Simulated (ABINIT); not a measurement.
## Beyond one shot: Rb3Sb (Fm-3m)

How far does self-consistency move the gap of Rb3Sb (Fm-3m)?

Method: LDA and many-body steps on it, plane waves, in ABINIT 10.8.3.

## Step 1: The structure

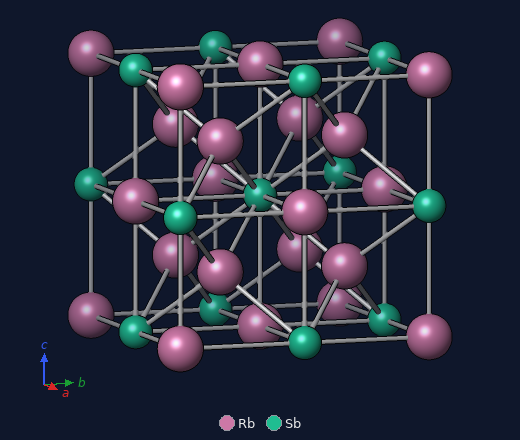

The starting structure, seen slightly off an axis (rubidium pink, antimony teal). This picture shows the conventional cell, with its axes. Some periodic images of atoms are drawn too.

The cell and positions are those that the Materials Project relaxed with its own functionals (PBE, PBE+U or r2SCAN), kept fixed. Spin-orbit coupling is left out unless a step names it.

## Step 2: Empty states on the mesh, 2×2×2 mesh, 154 bands

This step: ABINIT 10.8.3; DFT, LDA, plane waves, norm-conserving pseudopotentials.

The sums over transitions need many empty states on a uniform mesh; this step solves for them.

Contents of run.abi:

```
acell 3*1.0 Angstrom
rprim 
  0.000000000000 4.431586290100 4.431586290100
  4.431586290100 0.000000000000 4.431586290100
  4.431586290100 4.431586290100 0.000000000000
ntypat 2
znucl 37 51
natom 4
typat 1 1 1 2
xred 
  0.000000000000 0.000000000000 0.000000000000
  0.750000000000 0.750000000000 0.750000000000
  0.250000000000 0.250000000000 0.250000000000
  0.500000000000 0.500000000000 0.500000000000
pp_dirpath "pseudos"
pseudos "Rb.upf, Sb.upf"
ecut 40
ngkpt 2 2 2
nshiftk 1
shiftk 0 0 0
kptopt 1
chksymbreak 0
iscf -2
irdden 1
istwfk *1
nband 154
nbdbuf 14
tolwfr 1e-09
nstep 60
prtvol 0
indata_prefix "in"
outdata_prefix "out"
tmpdata_prefix "tmp"
```

Started as:

```sh
$ OMP_NUM_THREADS=1 mpirun -n 8 abinit run.abi > log
```

Numbers of over 12 decimals in the logs are rounded to 6 here.

The log of the run:

```text
.Version 10.8.3 of ABINIT. v10.8.2 released Aug 2026.

 Symmetries : space group Fm -3 m (#225); Bravais cF (face-center cubic)
[... echo of the input left out ...]
== DATASET  1 ==================================================================
-   mpi_nproc: 8, omp_nthreads: 1 (-1 if OMP is not activated)
-    --> not optimal distribution: autoparal keyword recommended in input file <--

--- !DatasetInfo
iteration_state: {dtset: 1, }
dimensions: {natom: 4, nkpt: 3, mband: 154, nsppol: 1, nspinor: 1, nspden: 1, mpw: 14211, }
cutoff_energies: {ecut:  40.0, pawecutdg:  -1.0, }
[...]
1.45470    1.45509    1.45509    1.45509    1.45601    1.45601    1.45601    1.49557
   1.49557    1.49557    1.54177    1.54180    1.54190    1.55121    1.55129    1.55164
   1.56763    1.56886
 prteigrs : prtvol=0 or 1, do not print more k-points.

== END DATASET(S) ==============================================================
================================================================================

 -outvars: echo values of variables after computation  --------
            nband         154
             nkpt           3
          spgroup         225
 [... the other variables as echoed above ...]

 Calculation completed.
```

Run time: 73 s. Hardware: 8 MPI ranks of Arm Neoverse V2, shared host; peak memory 0.8 GiB.

Numbers from this step:

```
gap                                                           : 0.2743 eV
k of the valence top                                          : 0.5, 0.5, 0
k of the conduction bottom                                    : 0, 0, 0
least direct gap                                              : 0.4400 eV
k points computed                                             : 3
lowest point of the top converged band, above the valence top : 37.46 eV
```

On this mesh the gap is 0.274 eV.

The density comes from a self-consistent run that is not shown.

## Step 3: Screening, 2×2×2 mesh, 140 bands, screening to 106.1 eV

The RPA dielectric matrix is built and inverted for each q.

This step: RPA screening on LDA, plane waves, norm-conserving pseudopotentials.

run.abi: that of step 2 with these lines changed.

```diff
@@ -22,10 +22,11 @@
 chksymbreak 0
-iscf -2
-irdden 1
 istwfk *1
-nband 154
-nbdbuf 14
-tolwfr 1e-09
-nstep 60
-prtvol 0
+occopt 1
+irdwfk 1
+optdriver 3
+nband 140
+ecuteps 3.9
+inclvkb 2
+awtr 1
+symchi 1
 indata_prefix "in"
```

The log of the run:

```text
.Version 10.8.3 of ABINIT. v10.8.2 released Aug 2026.

 Symmetries : space group Fm -3 m (#225); Bravais cF (face-center cubic)
[... echo of the input left out ...]
== DATASET  1 ==================================================================
-   mpi_nproc: 8, omp_nthreads: 1 (-1 if OMP is not activated)

--- !DatasetInfo
iteration_state: {dtset: 1, }
dimensions: {natom: 4, nkpt: 3, mband: 140, nsppol: 1, nspinor: 1, nspden: 1, mpw: 14211, }
cutoff_energies: {ecut:  40.0, pawecutdg:  -1.0, }
electrons: {nelect:   5.00000000E+01, charge:   0.00000000E+00, occopt:   1.00000000E+00, tsmear:   1.00000000E-02, }

 SCREENING: Calculation of the susceptibility and dielectric matrices

 Based on a program developped by R.W. Godby, V. Olevano, G. Onida, and L. Reining.
 Incorporated in ABINIT by V. Olevano, G.-M. Rignanese, and M. Torrent.
.Using double precision arithmetic ; gwpc =  8

[... cell and pseudopotentials left out ...]
--------------------------------------------------------------------------------

 ==== K-mesh for the wavefunctions ====
 Number of points in the irreducible wedge :     3
[... list of points left out ...]
 Together with 48 symmetry operations and time-reversal symmetry
 yields     8 points in the full Brillouin Zone.

 ==== Q-mesh for the screening function ====
 Number of points in the irreducible wedge :     3
[... list of points left out ...]
 Together with 48 symmetry operations and time-reversal symmetry
 yields     8 points in the full Brillouin Zone.

 setmesh: FFT mesh size selected  =    45x   45x   45
          total number of points  =        91125

 vcoul_init : cutoff-mode = AUXILIARY_FUNCTION
 q-points for optical limit:   1
     1)      0.000010    0.000020    0.000030

- screening: taking advantage of time-reversal symmetry
- Maximum band index for partially occupied states nbvw = 25
- Remaining bands to be divided among processors   nbcw = 115
- Number of bands treated by each node ~14

 Number of electrons calculated from density =   50.0000; Expected =   50.0000
 average of density, n =  0.042566
 r_s =    1.7767
 omega_plasma =   19.9016 [eV]

 calculating chi0 at frequencies [eV] :
  1    0.000000E+00    0.000000E+00
  2    0.000000E+00    1.990162E+01

--------------------------------------------------------------------------------
  q-point number  1        q = ( 0.000000, 0.000000, 0.000000) [r.l.u.]
--------------------------------------------------------------------------------
[... chi0 elements left out ...]
 For q-point:  0.000010 0.000020 0.000030
  dielectric constant = 114.3339
  dielectric constant without local fields = 135.8946

  Average fulfillment of the sum rule on Im[epsilon] for q-point    1 :     56.82  [%]
[... wings left out ...]
  q-point number  2        q = ( 0.500000, 0.000000, 0.000000) [r.l.u.]
--------------------------------------------------------------------------------
[... chi0 elements left out ...]
  Average fulfillment of the sum rule on Im[epsilon] for q-point    2 :     61.86  [%]

 [... 1 further q-points ...]
```

Wall time 16 s (8 MPI ranks); peak memory 2.9 GiB.

This step gave:

```yaml
eps_infinity_with_local_fields_on_this_mesh_along_the_program_s_q_direction: 114.3
the_same_without_local_fields: 135.9
plasma_frequency: 19.90 eV
plane_waves_in_the_screening_matrix: 411
```

Local fields lower ε∞ by 16 %. The value itself is an artefact of the mesh, where one narrow direct gap carries too much weight.

## Step 4: G0W0

The self-energy is evaluated for the states that the input lists, and the levels follow from it, in one-shot runs by the linearised quasiparticle equation.

This step: G0W0 on LDA, plane waves, norm-conserving pseudopotentials.

run.abi: that of step 3 with these lines changed.

```diff
@@ -25,8 +25,17 @@
 irdwfk 1
-optdriver 3
+optdriver 4
 nband 140
+gwcalctyp 0
+ecutsigx 40
+symsigma 1
+nkptgw 2
+kptgw 
+  0.5000000000 0.5000000000 0.0000000000
+  0.0000000000 0.0000000000 0.0000000000
+bdgw 
+  24 27
+  23 28
 ecuteps 3.9
-inclvkb 2
-awtr 1
-symchi 1
+irdscr 1
+ppmodel 1
 indata_prefix "in"
```

The log of the run:

```text
.Version 10.8.3 of ABINIT. v10.8.2 released Aug 2026.

 Symmetries : space group Fm -3 m (#225); Bravais cF (face-center cubic)
[... echo of the input left out ...]
== DATASET  1 ==================================================================
-   mpi_nproc: 8, omp_nthreads: 1 (-1 if OMP is not activated)

--- !DatasetInfo
iteration_state: {dtset: 1, }
dimensions: {natom: 4, nkpt: 3, mband: 140, nsppol: 1, nspinor: 1, nspden: 1, mpw: 14211, }
cutoff_energies: {ecut:  40.0, pawecutdg:  -1.0, }
electrons: {nelect:   5.00000000E+01, charge:   0.00000000E+00, occopt:   1.00000000E+00, tsmear:   1.00000000E-02, }

 SIGMA: Calculation of the GW corrections

 Based on a program developped by R.W. Godby, V. Olevano, G. Onida, and L. Reining.
 Incorporated in ABINIT by V. Olevano, G.-M. Rignanese, and M. Torrent.
.Using double precision arithmetic ; gwpc =  8

[... cell and pseudopotentials left out ...]
--------------------------------------------------------------------------------

 ==== K-mesh for the wavefunctions ====
 Number of points in the irreducible wedge :     3
[... list of points left out ...]
 Together with 48 symmetry operations and time-reversal symmetry
 yields     8 points in the full Brillouin Zone.

 ==== Q-mesh for screening function ====
 Number of points in the irreducible wedge :     3
[... list of points left out ...]
 Together with 48 symmetry operations and time-reversal symmetry
 yields     8 points in the full Brillouin Zone.

 vcoul_init : cutoff-mode = AUXILIARY_FUNCTION
 q-points for optical limit:   1
     1)      0.000010    0.000020    0.000030
 setmesh: FFT mesh size selected  =    72x   72x   72
          total number of points  =       373248

 Number of electrons calculated from density =   50.0000; Expected =   50.0000
 average of density, n =  0.042566
 r_s =    1.7767
 omega_plasma =   19.9016 [eV]

 === KS Band Gaps ===
  >>>> For spin  1
   Minimum direct gap =   0.4401 [eV], located at k-point      :   0.0000  0.0000  0.0000
   Fundamental gap    =   0.2743 [eV], Top of valence bands at :   0.5000  0.5000  0.0000
                                       Bottom of conduction at :   0.0000  0.0000  0.0000
 SIGMA fundamental parameters:
 PLASMON POLE MODEL  1
 number of plane-waves for SigmaX                14211
 number of plane-waves for SigmaC and W            411
 number of plane-waves for wavefunctions         14211
 number of bands                                   140
 number of independent spin polarizations            1
 number of spinorial components                      1
 number of k-points in IBZ                           3
 number of q-points in IBZ                           3
 number of symmetry operations                      48
 number of k-points in BZ                            8
 number of q-points in BZ                            8
 number of frequencies for dSigma/dE                 9
 frequency step for dSigma/dE [eV]                0.25
 number of omega for Sigma on real axis              0
 max omega for Sigma on real axis  [eV]           0.00
 zcut for avoiding poles [eV]                     0.10

 EPSILON^-1 parameters (SCR file):
 dimension of the eps^-1 matrix on file            411
 dimension of the eps^-1 matrix used               411
 number of plane-waves for wavefunctions         14211
 number of bands                                   140
 number of q-points in IBZ                           3
 number of frequencies                               2
 number of real frequencies                          1
 number of imag frequencies                          1

 matrix elements of self-energy operator (all in [eV])

 Perturbative Calculation

--- !SelfEnergy_ee
iteration_state: {dtset: 1, }
kpoint     : [   0.500,    0.500,    0.000, ]
spin       : 1
KS_gap     :    1.338
QP_gap     :    1.857
Delta_QP_KS:    0.519
data: !SigmaeeData |
     Band     E0 <VxcDFT>   SigX SigC(E0)      Z dSigC/dE  Sig(E)    E-E0       E
       24   2.139 -10.399 -11.729   1.365   0.767  -0.303 -10.373   0.026   2.165
       25   2.139 -10.399 -11.729   1.365   0.767  -0.303 -10.373   0.026   2.165
       26   3.477  -7.506  -3.439  -3.380   0.795  -0.259  -6.960   0.545   4.022
       27   3.736  -7.428  -3.218  -3.456   0.793  -0.260  -6.829   0.599   4.335

--- !SelfEnergy_ee
iteration_state: {dtset: 1, }
kpoint     : [   0.000,    0.000,    0.000, ]
spin       : 1
KS_gap     :    0.440
QP_gap     :    1.047
Delta_QP_KS:    0.607
data: !SigmaeeData |
     Band     E0 <VxcDFT>   SigX SigC(E0)      Z dSigC/dE  Sig(E)    E-E0       E
       23   1.973 -10.096 -11.368   1.325   0.768  -0.302 -10.055   0.041   2.014
       24   1.973 -10.096 -11.368   1.325   0.768  -0.302 -10.055   0.041   2.014
       25   1.973 -10.096 -11.368   1.325   0.768  -0.302 -10.055   0.041   2.014
       26   2.413  -8.104  -4.066  -3.221   0.794  -0.259  -7.455   0.648   3.061
       27   4.308  -7.531  -3.343  -3.384   0.796  -0.256  -6.891   0.640   4.948
       28   4.308  -7.531  -3.343  -3.384   0.796  -0.256  -6.891   0.640   4.948

== END DATASET(S) ==============================================================
================================================================================

 -outvars: echo values of variables after computation  --------
           etotal      0.0000000000E+00
            nband         140
             nkpt           3
          spgroup         225
 [... the other variables as echoed above ...]

 Calculation completed.
```

It took 8.4 s on 8 MPI ranks; peak memory 2.8 GiB; 67 s of CPU time.

This step gave:

```
G0W0 gap on the points computed              : 0.8960 eV
starting gap on the mesh                     : 0.2743 eV
k of the valence top                         : 0.5, 0.5, 0
k of the conduction bottom                   : 0, 0, 0
Z at the valence top                         : 0.767
Z at the conduction bottom                   : 0.794
least direct G0W0 gap on the computed points : 1.047 eV
```

The gap on the mesh goes from 0.27 eV to 0.90 eV, a correction of +0.62 eV.

## Step 5: evGW0, cycle 1

This step: evGW0 on LDA, plane waves, norm-conserving pseudopotentials.

run.abi: that of step 4 with these lines changed.

```diff
@@ -27,12 +27,14 @@
 nband 140
-gwcalctyp 0
+gwcalctyp 10
 ecutsigx 40
 symsigma 1
-nkptgw 2
+nkptgw 3
 kptgw 
+  0.0000000000 0.0000000000 0.0000000000
+  0.5000000000 0.0000000000 0.0000000000
   0.5000000000 0.5000000000 0.0000000000
-  0.0000000000 0.0000000000 0.0000000000
 bdgw 
-  24 27
-  23 28
+  22 31
+  22 31
+  22 31
 ecuteps 3.9
```

The log of the run:

```text
.Version 10.8.3 of ABINIT. v10.8.2 released Aug 2026.

 Symmetries : space group Fm -3 m (#225); Bravais cF (face-center cubic)
[... echo of the input left out ...]
== DATASET  1 ==================================================================
-   mpi_nproc: 8, omp_nthreads: 1 (-1 if OMP is not activated)

--- !DatasetInfo
iteration_state: {dtset: 1, }
dimensions: {natom: 4, nkpt: 3, mband: 140, nsppol: 1, nspinor: 1, nspden: 1, mpw: 14211, }
cutoff_energies: {ecut:  40.0, pawecutdg:  -1.0, }
electrons: {nelect:   5.00000000E+01, charge:   0.00000000E+00, occopt:   1.00000000E+00, tsmear:   1.00000000E-02, }

 SIGMA: Calculation of the GW corrections

 Based on a program developped by R.W. Godby, V. Olevano, G. Onida, and L. Reining.
 Incorporated in ABINIT by V. Olevano, G.-M. Rignanese, and M. Torrent.
.Using double precision arithmetic ; gwpc =  8

[... cell and pseudopotentials left out ...]
--------------------------------------------------------------------------------

 ==== K-mesh for the wavefunctions ====
 Number of points in the irreducible wedge :     3
[... list of points left out ...]
 Together with 48 symmetry operations and time-reversal symmetry
 yields     8 points in the full Brillouin Zone.

 ==== Q-mesh for screening function ====
 Number of points in the irreducible wedge :     3
[... list of points left out ...]
 Together with 48 symmetry operations and time-reversal symmetry
 yields     8 points in the full Brillouin Zone.

 vcoul_init : cutoff-mode = AUXILIARY_FUNCTION
 q-points for optical limit:   1
     1)      0.000010    0.000020    0.000030
 setmesh: FFT mesh size selected  =    72x   72x   72
          total number of points  =       373248

 Number of electrons calculated from density =   50.0000; Expected =   50.0000
[...]
--- !SelfEnergy_ee
iteration_state: {dtset: 1, }
kpoint     : [   0.500,    0.000,    0.000, ]
spin       : 1
KS_gap     :    2.539
QP_gap     :    3.116
Delta_QP_KS:    0.578
data: !SigmaeeData |
     Band     E_DFT   <VxcDFT>   E(N-1)  <Hhartree>   SigX  SigC[E(N-1)]    Z     dSigC/dE  Sig[E(N)]  DeltaE  E(N)_pert E(N)_diago
[...]
--- !SelfEnergy_ee
iteration_state: {dtset: 1, }
kpoint     : [   0.500,    0.500,    0.000, ]
spin       : 1
KS_gap     :    1.338
QP_gap     :    1.857
Delta_QP_KS:    0.519
data: !SigmaeeData |
     Band     E_DFT   <VxcDFT>   E(N-1)  <Hhartree>   SigX  SigC[E(N-1)]    Z     dSigC/dE  Sig[E(N)]  DeltaE  E(N)_pert E(N)_diago
[...]
30     6.074    -8.518     6.074    14.592    -3.486    -3.773     0.792    -0.262    -7.520     0.998     7.072     7.333
       31     6.074    -8.518     6.074    14.592    -3.486    -3.773     0.792    -0.262    -7.520     0.998     7.072     7.333

 New Fermi energy :        9.927101E-02 Ha ,    2.701302E+00 eV

 === QP Band Gaps ===
  >>>> For spin  1
   Minimum direct gap =   1.2031 [eV], located at k-point      :   0.0000  0.0000  0.0000
   Fundamental gap    =   1.0565 [eV], Top of valence bands at :   0.5000  0.5000  0.0000
                                       Bottom of conduction at :   0.0000  0.0000  0.0000

 writing QP data on file : out_QPS

 Convergence of QP corrections
 >>>>> For spin  1 <<<<<
.  kptgw no:  1; Maximum DeltaE = (   0.000   0.000) for band index:  1
.  kptgw no:  2; Maximum DeltaE = (   0.000   0.000) for band index: 10
.  kptgw no:  3; Maximum DeltaE = (   0.717  -0.002) for band index:  9

== END DATASET(S) ==============================================================
================================================================================

 -outvars: echo values of variables after computation  --------
           etotal      0.0000000000E+00
            nband         140
             nkpt           3
          spgroup         225
 [... the other variables as echoed above ...]

 Calculation completed.
```

Elapsed: 20 s, on 8 MPI ranks; peak memory 3.6 GiB; 2.7 min of CPU time.

Numbers from this step:

```
quasiparticle gap on the points computed              : 1.057 eV
gap of the density functional on the mesh             : 0.2743 eV
k of the valence top                                  : 0.5, 0.5, 0
k of the conduction bottom                            : 0, 0, 0
Z at the valence top                                  : 0.767
Z at the conduction bottom                            : 0.794
least direct quasiparticle gap on the computed points : 1.204 eV
```

Against G0W0 in ABINIT (2×2×2 mesh, 140 bands, screening to 106.1 eV, Godby-Needs plasmon pole), the gap moves by +0.161 eV. This first cycle still uses the starting levels; it takes the full correction, at all points of the mesh, and its linearised value is 0.896 eV.

## Step 6: evGW0, cycle 2

The corrected levels of the last cycle go back in.

run.abi: that of step 5 with these lines changed.

```diff
@@ -42,2 +42,3 @@
 ppmodel 1
+irdqps 1
 indata_prefix "in"
```

The log of the run:

```text
.Version 10.8.3 of ABINIT. v10.8.2 released Aug 2026.

 Symmetries : space group Fm -3 m (#225); Bravais cF (face-center cubic)
[... echo of the input left out ...]
== DATASET  1 ==================================================================
-   mpi_nproc: 8, omp_nthreads: 1 (-1 if OMP is not activated)

--- !DatasetInfo
iteration_state: {dtset: 1, }
dimensions: {natom: 4, nkpt: 3, mband: 140, nsppol: 1, nspinor: 1, nspden: 1, mpw: 14211, }
cutoff_energies: {ecut:  40.0, pawecutdg:  -1.0, }
[...]
Convergence of QP corrections
 >>>>> For spin  1 <<<<<
.  kptgw no:  1; Maximum DeltaE = (   0.000   0.000) for band index:  1
.  kptgw no:  2; Maximum DeltaE = (     NaN     NaN) for band index:  1
.  kptgw no:  3; Maximum DeltaE = (   0.000   0.000) for band index:  1

== END DATASET(S) ==============================================================
================================================================================

 -outvars: echo values of variables after computation  --------
           etotal      0.0000000000E+00
            nband         140
             nkpt           3
          spgroup         225
 [... the other variables as echoed above ...]

 Calculation completed.
```

Run time: 20 s. Hardware: 8 MPI ranks; peak memory 3.6 GiB; 2.7 min of CPU time.

Numbers from this step:

```yaml
quasiparticle_gap_on_the_points_computed: 0.968 eV
gap_of_the_density_functional_on_the_mesh: 0.2743 eV
k_of_the_valence_top: 0.5, 0.5, 0
k_of_the_conduction_bottom: 0, 0, 0
least_direct_quasiparticle_gap_on_the_computed_points: 1.119 eV
```

Against the cycle before, the gap moves by −0.089 eV.

(Part 1 of 3 ends here.)

[Paths, hosts, dates, memory and timing lines, banners, echoed tables and standing remarks are left out of the program output.]

[Logs are printed without paths, hosts, clocks, repeated set-up lines and the standing remarks that a program may print on its own settings, such as how far it seeks lower states.]

[Runs of the session that timed out or met a known fault of the program may be left out.]

[Hosts, paths, dates, database ids (printed as entryN), source tags and the programs' standing remarks are cut or masked in the printed files.]

[G0W0 gaps are taken among the corrected bands and points alone; a level outside them can change the order at an edge.]

[Where the unnamed code stands beside ABINIT at settings called matched, ABINIT's density can come from a denser mesh and the files from another edition; pairs whose starting gaps differed by over 0.03 eV were left out, so agreement reads better than it is.]
